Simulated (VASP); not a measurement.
# Bands of InSe along high-symmetry lines, by element

InSe in the trigonal space group R3m, with a = 4.000 Å and c = 25.320 Å. A TB-mBJ calculation by VASP (4 × 4 × 4 k-points). The size of the dots shows how much of each state lies on each element, as shares of the weight projected on atoms.

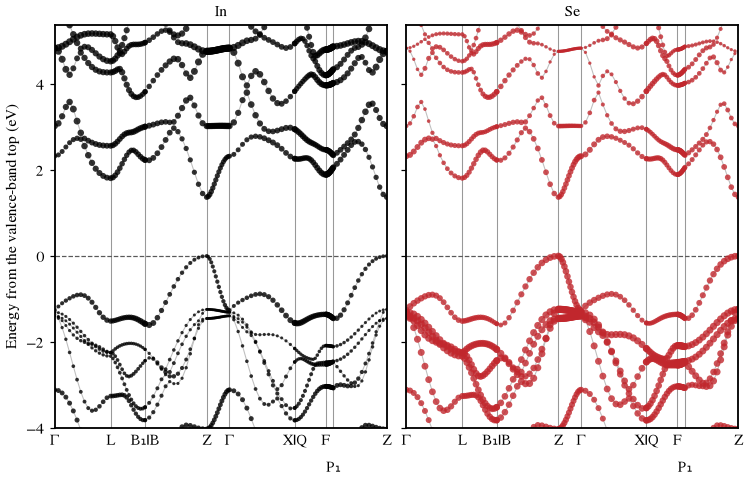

At the valence-band top, at Z, 75 % of the weight lies on Se and 25 % on In. At the conduction-band bottom, at Z, 51 % of the weight lies on In and 49 % on Se. Both band edges lie at Z on this path. The gap is 1.37 eV and direct on this path, to within 0.01 eV. Spin–orbit coupling is left out; with In in the crystal it would split and shift some of these bands, gaps included.

The run (VASP, SCF and bands, TB-mBJ, InSe, 4 atoms, k-mesh 4×4×4, cutoff 400 eV) took 5.3 min on 8 MPI ranks of Intel Xeon 6975P-C (Granite Rapids), shared host.
